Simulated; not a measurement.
## Nb_Sn in SnO2 (P4_2/mnm), charge 0

One charge state (0) of a substitutional impurity in SnO2 (P4_2/mnm), run in a cell of 72 host atoms with 1 Sn taken out and 1 Nb put in.

Program: an electronic-structure code. Level of theory: plane-wave PAW DFT, r2SCAN; relaxation and single points of a defect supercell. Results are calculated unless marked as measured.

## 1. Set-up

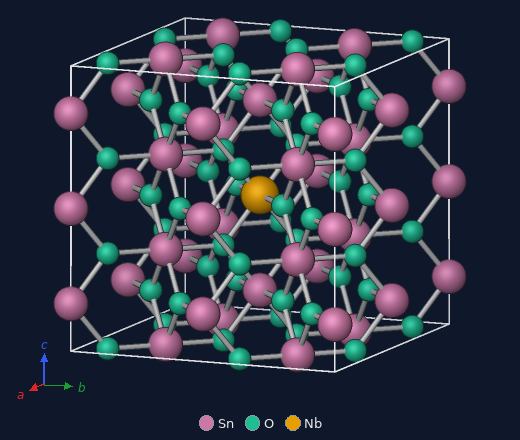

The starting structure, seen slightly off an axis (tin pink, oxygen teal, niobium orange). Some periodic images of atoms are drawn too.

The cell holds 72 atoms: 23 Sn, 48 O and 1 Nb. Cell: a = 9.516 Å, b = 9.516 Å, c = 9.602 Å, α = 90.0°, β = 90.0°, γ = 90.0°. It derives from SnO2 (space group P4_2/mnm). Nearest the centre at fractional (0.500, 0.500, 0.667): Nb68 at 0.00 Å, O71 at 2.06 Å, O18 at 2.06 Å, O28 at 2.07 Å, O45 at 2.07 Å, O34 at 2.07 Å, O51 at 2.07 Å, Sn62 at 3.20 Å.

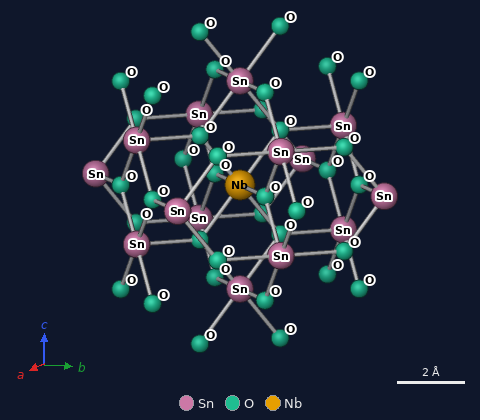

The atoms within 5 Å of the centre.

As a file:

```xyz
72
Lattice="9.5155 0.0000 0.0000 0.0000 9.5155 0.0000 0.0000 0.0000 9.6020" Properties=species:S:1:pos:R:3 pbc="T T T"
Sn    2.3789    2.3789    1.6003
Sn    0.0000    0.0000    0.0000
O     0.9233    3.8345    1.6003
O     3.8345    0.9233    1.6003
O     1.4556    1.4556    0.0000
O     3.3022    3.3022    0.0000
Sn    2.3789    2.3789    4.8010
Sn    0.0000    0.0000    3.2007
O     0.9233    3.8345    4.8010
O     3.8345    0.9233    4.8010
O     1.4556    1.4556    3.2007
O     3.3022    3.3022    3.2007
Sn    2.3789    2.3789    8.0017
Sn    0.0000    0.0000    6.4014
O     0.9233    3.8345    8.0017
O     3.8345    0.9233    8.0017
O     1.4556    1.4556    6.4014
O     3.3022    3.3022    6.4014
Sn    2.3789    7.1366    1.6003
Sn    0.0000    4.7578    0.0000
O     0.9233    8.5922    1.6003
O     3.8345    5.6810    1.6003
O     1.4556    6.2134    0.0000
O     3.3022    8.0599    0.0000
Sn    2.3789    7.1366    4.8010
Sn    0.0000    4.7578    3.2007
O     0.9233    8.5922    4.8010
O     3.8345    5.6810    4.8010
O     1.4556    6.2134    3.2007
O     3.3022    8.0599    3.2007
Sn    2.3789    7.1366    8.0017
Sn    0.0000    4.7578    6.4014
O     0.9233    8.5922    8.0017
O     3.8345    5.6810    8.0017
O     1.4556    6.2134    6.4014
O     3.3022    8.0599    6.4014
Sn    7.1366    2.3789    1.6003
Sn    4.7578    0.0000    0.0000
O     5.6810    3.8345    1.6003
O     8.5922    0.9233    1.6003
O     6.2134    1.4556    0.0000
O     8.0599    3.3022    0.0000
Sn    7.1366    2.3789    4.8010
Sn    4.7578    0.0000    3.2007
O     5.6810    3.8345    4.8010
O     8.5922    0.9233    4.8010
O     6.2134    1.4556    3.2007
O     8.0599    3.3022    3.2007
Sn    7.1366    2.3789    8.0017
Sn    4.7578    0.0000    6.4014
O     5.6810    3.8345    8.0017
O     8.5922    0.9233    8.0017
O     6.2134    1.4556    6.4014
O     8.0599    3.3022    6.4014
Sn    7.1366    7.1366    1.6003
Sn    4.7578    4.7578    0.0000
O     5.6810    8.5922    1.6003
O     8.5922    5.6810    1.6003
O     6.2134    6.2134    0.0000
O     8.0599    8.0599    0.0000
Sn    7.1366    7.1366    4.8010
Sn    4.7578    4.7578    3.2007
O     5.6810    8.5922    4.8010
O     8.5922    5.6810    4.8010
O     6.2134    6.2134    3.2007
O     8.0599    8.0599    3.2007
Sn    7.1366    7.1366    8.0017
Nb    4.7578    4.7578    6.4014
O     5.6810    8.5922    8.0017
O     8.5922    5.6810    8.0017
O     6.2134    6.2134    6.4014
O     8.0599    8.0599    6.4014
```

Known beforehand: the electronic dielectric constant, (4.60, 4.60, 4.91), and the static one, (13.48, 13.48, 10.42), from a response run on this crystal (DFPT, PBEsol) at that run's own cell.

The cell's shortest repeat is 9.5 Å.

The run is spin-polarised, with the moment locked to 1 μB.

## 2. Geometry, r2SCAN

Random displacements of about 0.05 Å break the site symmetry at the start, so that the relaxation can reach a distorted minimum if there is one. Forces are taken at one point at (¼, ¼, ¼). The electron count is odd, so at least one spin is unpaired; this run locks the moment at 1 μB.

The input, q0_M1.relax/input.yaml:

```yaml
crystal:
  lattice:
    - [4.75775154, 0.0, 0.0]
    - [0.0, 4.75775154, 0.0]
    - [0.0, 0.0, 3.20068146]
  atoms:
    - { symbol: Sn, position: [0.5, 0.5, 0.5] }
    - { symbol: Sn, position: [0.0, 0.0, 0.0] }
    - { symbol: O, position: [0.19405723, 0.80594277, 0.5] }
    - { symbol: O, position: [0.80594277, 0.19405723, 0.5] }
    - { symbol: O, position: [0.30594277, 0.30594277, 0.0] }
    - { symbol: O, position: [0.69405723, 0.69405723, 0.0] }
  supercell: [2, 2, 3]
  defects: [{ substitution: { at: 67, symbol: Nb } }]
basis:
  ecutwfc: 500
  xc_grid: 2
hamiltonian:
  xc: r2scan
  pseudopotentials: { kind: paw, paw: { folder: soft_1 } }
kpoints:
  mp_grid: { grid: [1, 1, 1], shift: [0.25, 0.25, 0.25] }
magnetization:
  spin_polarized: true
  initial_magnetization: 1
  spin_locking: { lock_magnetization: hard }
scf:
  occupations: { method: fixed }
  max_iter: 100
output:
  forces: true
  charged_corrections: { epsilon: [4.6, 4.6, 4.91], static_epsilon: [13.48, 13.48, 10.42] }
relax:
  f_tol: 0.02
  max_steps: 80
  random_displacement: { amplitude: 0.05, seed: 4779 }
checkpoint:
  write: "../q0_M1.relax.run"
  compress: false
  write_wavefunctions: true
  write_every: 100000
```

Command:

```sh
> dft run input.yaml --threads 4 --pin off --max-ram 15073MiB --backend cpu --events-out ev --progress --plain --runs-dir out
```

Numbers of over 12 decimals in the logs are rounded to 6 here.

The program printed:

```text
[... repeated set-up lines and file paths are left out, and long positions are rounded to six places ...]
Warning: This run holds its total moment fixed (magnetization.spin_locking.lock_magnetization: hard) and mixes its density by anderson or broyden (scf.mixing.algorithm, typed or taken by auto). [...]
Engine: dft, aarch64-unknown-linux-gnu
Pseudopotentials: kind: paw
Pseudopotential: Sn, paw, valence charge 14, recommended cutoff 500 eV (meta_gga), soft_1/Sn.paw
Pseudopotential: O, paw, valence charge 6, recommended cutoff 500 eV (meta_gga), soft_1/O.paw
Pseudopotential: Nb, paw, valence charge 13, recommended cutoff 500 eV (meta_gga), soft_1/Nb.paw
Functional definition: r2SCAN
  parameter k0 = 0.174
  parameter k1 = 0.065
  parameter a1 = 4.9479
  exchange = r2scan_x(k0 = k0, k1 = k1, a1 = a1)
  correlation = r2scan_c
Crystal: 72 atoms, lattice volume = 869.415 Å³
Basis set: ecut = 500 eV, 22119 PW (Γ), exchange–correlation on 144×144×144 points (8 copies of the dense FFT grid, shifted against one another)
Bands: 384, of which v1, the nominal top of the filled ones, is band 312 counted from 1 (311 counted from 0)
Symmetry: 1 space group operations
k-points: 1
Non-local potential: Sn, projectors of the file, l = 0: 2, l = 1: 2, l = 2: 2, l = 3: 1
Non-local potential: O, projectors of the file, l = 0: 2, l = 1: 2, l = 2: 1
Non-local potential: Nb, projectors of the file, l = 0: 3, l = 1: 2, l = 2: 2, l = 3: 1
PAW form: soft (Blöchl's): semilocal exchange-correlation on the pseudo side does not see the compensation charge
PAW frozen core: Sn, regenerated for the run's functional (the file was generated under x = pbe(κ = 0.804, μ = 0.219515), c = pbe(β = 0.066725))
PAW frozen core: O, regenerated for the run's functional (the file was generated under x = pbe(κ = 0.804, μ = 0.219515), c = pbe(β = 0.066725))
PAW frozen core: Nb, regenerated for the run's functional (the file was generated under x = pbe(κ = 0.804, μ = 0.219515), c = pbe(β = 0.066725))
PAW one-centre angular grid: Sn, 590 points (default); XC on 160 Gauss nodes
PAW one-centre angular grid: O, 302 points (default); XC on 160 Gauss nodes
PAW one-centre angular grid: Nb, 590 points (default); XC on 160 Gauss nodes
Initial density: superposition of atomic densities (chi_scale 0.1, normalization cell, long waves kept (reshape's long-wave potential 0.15 eV rms))
Starting moments: Σ|m| = 1 μB on 72 of 72 sites
Initial wavefunctions: pseudopotential atomic-orbital guess
Functional: x = r2scan, c = r2scan; τ floored in thin density (d = 2e-4 eV/Å³)
SCF iter   1: F=—  HF=-170759.600609 eV  |F-HF|=—  |Δ(HF+E_count)|=         —  Δρ=4.28e-2 (↑4.19e-2 ↓4.28e-2)  dr2=5.38e1  dr2_τ=1.65e0  dr2_m=5.14e-3  M=1.000 μB ∫|m|=1.015 μB  β_m=1.20  ethr=3.10e-3  ⟨swp⟩=4.0  Hψ=2453  notcnv=0  defer=140
preconditioner: auto → Resta (q_TF=auto, 2.581 Å⁻¹)  ε∞=3.3  [insulator: Δε(μ)=0.605 eV  Ē_g=20.723 eV  n_scr=250 (ndim 8)  ℏωp=31.2 eV  f_vac=0.000  ε∞_Penn≈3.3]
spin=Collinear: Resta preconditioning applied to the charge; magnetization (m = ρ↑ − ρ↓) channel mixes plain (no charge-response kernel on spin).
SCF iter   2: F=—  HF=-170755.213994 eV  |F-HF|=—  |Δ(HF+E_count)|=    4.39e0  Δρ=2.85e-2 (↑2.85e-2 ↓2.67e-2)  dr2=1.87e1  dr2_τ=2.77e-1  dr2_m=3.26e-1  M=1.000 μB ∫|m|=1.134 μB  β_m=1.20  ethr=3.10e-3  ⟨swp⟩=2.0  Hψ=1029  notcnv=0  defer=140  κ⁻¹=1.0e0(r=1)
SCF iter   3: F=—  HF=-170755.632255 eV  |F-HF|=—  |Δ(HF+E_count)|=   4.18e-1  Δρ=1.81e-2 (↑1.75e-2 ↓1.81e-2)  dr2=6.94e0  dr2_τ=6.65e-2  dr2_m=4.11e-2  M=1.000 μB ∫|m|=1.189 μB  β_m=1.20  ethr=3.00e-3  ⟨swp⟩=2.0  Hψ=1777  notcnv=0  defer=140  κ⁻¹=1.6e-1(r=2)
SCF iter   4: F=—  HF=-170756.239392 eV  |F-HF|=—  |Δ(HF+E_count)|=   6.07e-1  Δρ=8.34e-3 (↑7.98e-3 ↓8.34e-3)  dr2=1.01e0  dr2_τ=2.34e-2  dr2_m=6.83e-3  M=1.000 μB ∫|m|=1.155 μB  β_m=1.20  ethr=1.11e-3  ⟨swp⟩=2.5  Hψ=1364  notcnv=0  defer=138  κ⁻¹=2.8e-2(r=3)
SCF iter   5: F=—  HF=-170756.395041 eV  |F-HF|=—  |Δ(HF+E_count)|=   1.56e-1  Δρ=3.83e-3 (↑3.83e-3 ↓3.77e-3)  dr2=2.24e-1  dr2_τ=6.30e-3  dr2_m=9.31e-4  M=1.000 μB ∫|m|=1.140 μB  β_m=1.20  ethr=1.63e-4  ⟨swp⟩=2.0  Hψ=1363  notcnv=0  defer=140  κ⁻¹=5.4e-3(r=4)
SCF iter   6: F=—  HF=-170756.450824 eV  |F-HF|=—  |Δ(HF+E_count)|=   5.58e-2  Δρ=1.00e-3 (↑1.00e-3 ↓9.77e-4)  dr2=1.86e-2  dr2_τ=4.97e-4  dr2_m=2.93e-4  M=1.000 μB ∫|m|=1.148 μB  β_m=1.20  ethr=3.60e-5  ⟨swp⟩=2.5  Hψ=1265  notcnv=0  defer=141  κ⁻¹=8.0e-4(r=5)
SCF iter   7: F=—  HF=-170756.460063 eV  |F-HF|=—  |Δ(HF+E_count)|=   9.24e-3  Δρ=5.95e-4 (↑5.95e-4 ↓5.90e-4)  dr2=5.42e-3  dr2_τ=1.52e-4  dr2_m=4.63e-5  M=1.000 μB ∫|m|=1.147 μB  β_m=1.20  ethr=2.99e-6  ⟨swp⟩=2.0  Hψ=1263  notcnv=0  defer=141  κ⁻¹=8.3e-5(r=6)
SCF iter   8: F=—  HF=-170756.464749 eV  |F-HF|=—  |Δ(HF+E_count)|=   4.69e-3  Δρ=2.05e-4 (↑2.05e-4 ↓1.96e-4)  dr2=7.55e-4  dr2_τ=1.85e-5  dr2_m=1.36e-5  M=1.000 μB ∫|m|=1.145 μB  β_m=1.20  ethr=8.70e-7  ⟨swp⟩=2.0  Hψ=1329  notcnv=0  defer=141  κ⁻¹=1.5e-5(r=7)
SCF iter   9: F=—  HF=-170756.465077 eV  |F-HF|=—  |Δ(HF+E_count)|=   3.28e-4  Δρ=8.32e-5 (↑8.32e-5 ↓8.11e-5)  dr2=1.84e-4  dr2_τ=2.75e-6  dr2_m=2.70e-6  M=1.000 μB ∫|m|=1.145 μB  β_m=1.20  ethr=1.21e-7  ⟨swp⟩=2.0  Hψ=1259  notcnv=0  defer=141  κ⁻¹=3.7e-6(r=8)
SCF iter  10: F=—  HF=-170756.465096 eV  |F-HF|=—  |Δ(HF+E_count)|=   1.95e-5  Δρ=2.79e-5 (↑2.79e-5 ↓2.78e-5)  dr2=1.76e-5  dr2_τ=3.21e-7  dr2_m=3.30e-7  M=1.000 μB ∫|m|=1.146 μB  β_m=1.20  ethr=2.96e-8  ⟨swp⟩=2.0  Hψ=1247  notcnv=0  defer=141  κ⁻¹=1.8e-6(r=8)
SCF iter  11: F=-170756.465106 eV  HF=-170756.465105 eV  |F-HF|=1.92e-6  |Δ(HF+E_count)|=   8.25e-6  Δρ=1.50e-5 (↑1.49e-5 ↓1.50e-5)  dr2=4.48e-6  dr2_τ=1.04e-7  dr2_m=4.00e-8  M=1.000 μB ∫|m|=1.145 μB  ethr=1.61e-9  ⟨swp⟩=3.0  Hψ=2021  notcnv=0
SCF 1 converged in 11 iterations: F = -170756.465106 eV  dr2 = 4.48e-6
  greatest PAW one-centre occupation: 1.001 electrons in one spin orbital (limit 2), on the Nb atom at site 67 (counted from 0), in its partial waves of l = 0
relax step   1: F+E_penalty+E_count = -170756.46510643 eV  Δ(F+E_penalty+E_count) = +0.000e0 eV  max|allowed force component| = 2.056e0 eV/Å  Δτ_max = 0.0000 Å  (11 SCF iters, dr2 threshold 1.00e-5 eV, accepted)
[... the SCF cycles and remarks between the steps are left out from here to the last step ...]
relax step   2: F+E_penalty+E_count = -170757.93735857 eV  Δ(F+E_penalty+E_count) = -1.472e0 eV  max|allowed force component| = 1.231e0 eV/Å  Δτ_max = 0.0988 Å  (7 SCF iters, dr2 threshold 1.00e-4 eV, accepted)
relax step   3: F+E_penalty+E_count = -170758.27893708 eV  Δ(F+E_penalty+E_count) = -3.416e-1 eV  max|allowed force component| = 7.821e-2 eV/Å  Δτ_max = 0.0577 Å  (7 SCF iters, dr2 threshold 9.47e-5 eV, accepted)
relax step   4: F+E_penalty+E_count = -170758.28189499 eV  Δ(F+E_penalty+E_count) = -2.958e-3 eV  max|allowed force component| = 4.365e-2 eV/Å  Δτ_max = 0.0054 Å  (8 SCF iters, accepted)
SCF iter   1: F=—  HF=-170758.280838 eV  |F-HF|=—  |Δ(HF+E_count)|=         —  Δρ=1.60e-4 (↑1.60e-4 ↓1.56e-4)  dr2=3.89e-4  dr2_τ=1.21e-3  dr2_m=5.20e-6  M=1.000 μB ∫|m|=1.152 μB  β_m=1.20  ethr=7.94e-7  ⟨swp⟩=4.0  Hψ=1710  notcnv=0  defer=141
SCF iter   2: F=—  HF=-170758.281248 eV  |F-HF|=—  |Δ(HF+E_count)|=   4.09e-4  Δρ=1.04e-4 (↑1.04e-4 ↓1.04e-4)  dr2=1.69e-4  dr2_τ=2.66e-6  dr2_m=3.59e-8  M=1.000 μB ∫|m|=1.152 μB  β_m=1.20  ethr=6.24e-8  ⟨swp⟩=2.0  Hψ=1455  notcnv=0  defer=140  κ⁻¹=1.0e0(r=1)
SCF iter   3: F=—  HF=-170758.281243 eV  |F-HF|=—  |Δ(HF+E_count)|=   4.25e-6  Δρ=5.99e-5 (↑5.98e-5 ↓5.99e-5)  dr2=5.75e-5  dr2_τ=1.13e-6  dr2_m=9.85e-9  M=1.000 μB ∫|m|=1.152 μB  β_m=1.20  ethr=2.71e-8  ⟨swp⟩=1.5  Hψ=936  notcnv=0  defer=134  κ⁻¹=2.6e-2(r=2)
SCF iter   4: F=—  HF=-170758.282366 eV  |F-HF|=—  |Δ(HF+E_count)|=   1.12e-3  Δρ=1.80e-5 (↑1.80e-5 ↓1.72e-5)  dr2=8.42e-6  dr2_τ=8.60e-8  dr2_m=6.48e-9  M=1.000 μB ∫|m|=1.152 μB  β_m=1.20  ethr=9.23e-9  ⟨swp⟩=2.0  Hψ=1167  notcnv=0  defer=134  κ⁻¹=7.8e-4(r=3)
SCF iter   5: F=—  HF=-170758.282369 eV  |F-HF|=—  |Δ(HF+E_count)|=   2.18e-6  Δρ=8.86e-6 (↑8.15e-6 ↓8.86e-6)  dr2=2.18e-6  dr2_τ=2.27e-8  dr2_m=6.81e-9  M=1.000 μB ∫|m|=1.152 μB  β_m=1.20  ethr=1.35e-9  ⟨swp⟩=2.5  Hψ=1256  notcnv=0  defer=134  κ⁻¹=3.5e-4(r=4)
SCF iter   6: F=—  HF=-170758.282369 eV  |F-HF|=—  |Δ(HF+E_count)|=   1.89e-7  Δρ=2.56e-6 (↑2.56e-6 ↓2.50e-6)  dr2=1.41e-7  dr2_τ=3.03e-9  dr2_m=1.87e-9  M=1.000 μB ∫|m|=1.152 μB  β_m=1.20  ethr=3.49e-10  ⟨swp⟩=2.5  Hψ=1183  notcnv=0  defer=134  κ⁻¹=1.2e-4(r=5)
SCF iter   7: F=-170758.282369 eV  HF=-170758.282369 eV  |F-HF|=7.40e-8  |Δ(HF+E_count)|=   6.17e-8  Δρ=1.48e-6 (↑1.47e-6 ↓1.48e-6)  dr2=3.32e-8  dr2_τ=9.62e-10  dr2_m=9.13e-11  M=1.000 μB ∫|m|=1.152 μB  ethr=1.61e-11  ⟨swp⟩=4.0  Hψ=2075  notcnv=0
SCF 5 converged in 7 iterations: F = -170758.282369 eV  dr2 = 3.32e-8
relax step   5: F+E_penalty+E_count = -170758.28236893 eV  Δ(F+E_penalty+E_count) = -4.739e-4 eV  max|allowed force component| = 2.710e-3 eV/Å  Δτ_max = 0.0036 Å  (7 SCF iters, accepted)
NSCF: frozen V_eff on 1 k-points
the band table was solved once a step of the walk had ended and its energy, with any forces and stress, was formed, with the checks that follow a solve (3348 applications of the Hamiltonian). They found nothing against the state; [...]
iter 1 solved again at ethr=5.33e-12 eV; its pass at ethr=3.10e-3 eV (dr2=3.32e-8 eV) is discarded
SCF iter   1: F=—  HF=-170758.282369 eV  |F-HF|=—  |Δ(HF+E_count)|=         —  Δρ=1.48e-6 (↑1.47e-6 ↓1.48e-6)  dr2=3.32e-8  dr2_τ=9.61e-10  dr2_m=9.14e-11  M=1.000 μB ∫|m|=1.152 μB  β_m=1.20  ethr=5.33e-12  ⟨swp⟩=1.0  Hψ=2134  notcnv=0
SCF iter   2: F=-170758.282369 eV  HF=-170758.282369 eV  |F-HF|=4.14e-8  |Δ(HF+E_count)|=   3.77e-8  Δρ=1.12e-6 (↑1.12e-6 ↓1.12e-6)  dr2=2.11e-8  dr2_τ=5.04e-10  dr2_m=2.28e-12  M=1.000 μB ∫|m|=1.152 μB  ethr=5.32e-12  ⟨swp⟩=2.0  Hψ=1399  notcnv=0
SCF 6 converged in 2 iterations: F = -170758.282369 eV  dr2 = 2.11e-8
NSCF: frozen V_eff on 1 k-points
the band table was solved once a step of the walk had ended and its energy, with any forces and stress, was formed, with the checks that follow a solve (2418 applications of the Hamiltonian). They found nothing against the state; [...]
SCF converged after 2 iterations
Stability not checked: this state was not tested for a lower state beside it, because the mixer in use, unlike msr1, does not test its closes by its own steps (another_mixer; see scf.mixing.algorithm and scf.lower_state_search)
Magnetization: 1.0000 μB (312.0000 up, 311.0000 down)
Absolute magnetization: 1.1557 μB (∫|ρ↑−ρ↓|, with the PAW one-centre terms)
Spin contamination: 0.0037 ħ² per cell (⟨S²⟩ above its minimum at these occupations)
Per-site moments (μB) at R_I (Å): [(0.000370693, 0.848956), (8.633913152844103e-5, 0.847736), (0.000622943, 0.848968), [... 69 left out ...]
Free energy (F): -170758.282369 eV
Harris-Foulkes:  -170758.282369 eV  (|F-HF|=4.14e-8)
Internal energy: -170758.282369 eV  (E = F + TS)
E sigma→0 (E₀):  -170758.282369 eV
Fermi energy:    11.576173 (↑ 11.576173, ↓ 8.777632) eV
--- Per-component energies (eV) ---
  E_band       = -2014.854104
  E_kinetic    = 12455.714806
  E_local      = -38173.751806  (includes V_loc(G=0)·N_el)
  E_nonlocal   = 5920.483486
  E_hartree    = 17257.764847
  E_xc         = -6200.081762
  E_vxc        = -7048.751383  (∫ρ·V_xc dr)
  E_paw        = -112219.993252  (= ΣΔE_a)
  E_vpaw       = -10126.043743  (= ΣTr[D̂ρ^β])
  E_aug_tail   = 0.014628  (compensation charges beyond the density's cutoff)
  E_vtau       = 441.950128  (kinetic-family band-sum trace: ∫τ·v_τ [+ j·A + Jᵃ·Aᵃ] dr)
  E_ewald      = -49813.620098
  E_core_change = 15.186783  (= ΣΔE_core)
  E_smearing   = -0.000000  (= −TS)
  E_closure    = 0.000000  (closes the sum)
  Σ components = -170758.282369   (vs F -170758.282369, Δ=0.00e0)
--- Forces (eV/Å), atoms counted from 1 ---
  atom   1  Sn    -0.00042640     0.00025368     0.00007896
  atom   2  Sn    -0.00062075    -0.00034194    -0.00009877
  [... 15 atoms left out ...]
  atom  18  O     -0.00086880    -0.00128029     0.00068886
  [... 9 atoms left out ...]
  atom  28  O      0.00003090     0.00125356    -0.00111944
  [... 5 atoms left out ...]
  atom  34  O     -0.00121479     0.00106977     0.00014906
  [... 10 atoms left out ...]
  atom  45  O      0.00096837    -0.00006566    -0.00107716
  [... 5 atoms left out ...]
  atom  51  O      0.00034496    -0.00092907     0.00111193
  [... 1 atom left out ...]
  atom  53  O      0.00052714    -0.00106394     0.00020774
  [... 2 atoms left out ...]
  atom  56  Sn    -0.00021434    -0.00015672     0.00270941
  [... 5 atoms left out ...]
  atom  62  Sn    -0.00030368     0.00002934    -0.00215163
  [... 5 atoms left out ...]
  atom  68  Nb    -0.00039781    -0.00017764     0.00010190
  [... 2 atoms left out ...]
  atom  71  O      0.00158919     0.00107257     0.00019648
  [... 1 atom left out ...]
  max |Σ_I F_I| component: 9.75e-4 eV/Å
--- Band table (eV) ---
  k-point 0 ↑: bands = ["-46.8233", "-22.3596", "-22.3571", "-22.1908", [... 376 left out ...] "20.6949", "20.8791", "20.9198", "20.9349"]
  k-point 0 ↓: bands = ["-46.2215", "-22.1309", "-21.5009", "-21.1662", [... 376 left out ...] "20.6979", "20.8856", "20.9232", "20.9440"]
--- Relaxed structure (5 steps of the walk, 5 accepted, 0 SCFs on fresh bases) ---
  F+E_penalty+E_count = -170758.28236893 eV   max|allowed force component| = 2.710e-3 eV/Å
  atoms:
    - { symbol: Sn, position: [0.249543, 0.249462, 0.166712] }
    - { symbol: Sn, position: [-0.000166, -0.000242, -0.000185] }
    [... 15 atoms left out ...]
    - { symbol: O, position: [0.349000, 0.348914, 0.666662] }
    [... 9 atoms left out ...]
    - { symbol: O, position: [0.403654, 0.596043, 0.499469] }
    [... 5 atoms left out ...]
    - { symbol: O, position: [0.403486, 0.595870, 0.833933] }
    [... 10 atoms left out ...]
    - { symbol: O, position: [0.596133, 0.403594, 0.499469] }
    [... 5 atoms left out ...]
    - { symbol: O, position: [0.595969, 0.403427, 0.833923] }
    [... 1 atom left out ...]
    - { symbol: O, position: [0.652737, 0.152542, 0.666694] }
    [... 2 atoms left out ...]
    - { symbol: Sn, position: [0.499813, 0.499734, 0.000975] }
    [... 5 atoms left out ...]
    - { symbol: Sn, position: [0.499830, 0.499754, 0.332419] }
    [... 5 atoms left out ...]
    - { symbol: Nb, position: [0.499825, 0.499751, 0.666697] }
    [... 2 atoms left out ...]
    - { symbol: O, position: [0.650634, 0.650582, 0.666721] }
    [... 1 atom left out ...]
```

It took 5.5 min on 4 threads of Arm Neoverse V2, shared host; peak memory 4.9 GiB; 22 min of CPU time.

[end of part 1 of 2]

[Logs are printed without paths, hosts, clocks, repeated set-up lines and the standing remarks that a program may print on its own settings, such as how far it seeks lower states.]

[Hosts, paths, dates, database ids (printed as entryN), source tags and the programs' standing remarks are cut or masked in the printed files.]

[A defect's name tells the site on which it was built; relaxed atoms can leave that site.]

[For some hosts the program warned that the k-mesh of the response run may be too coarse for force constants and the static dielectric constant; such warnings are not shown here.]
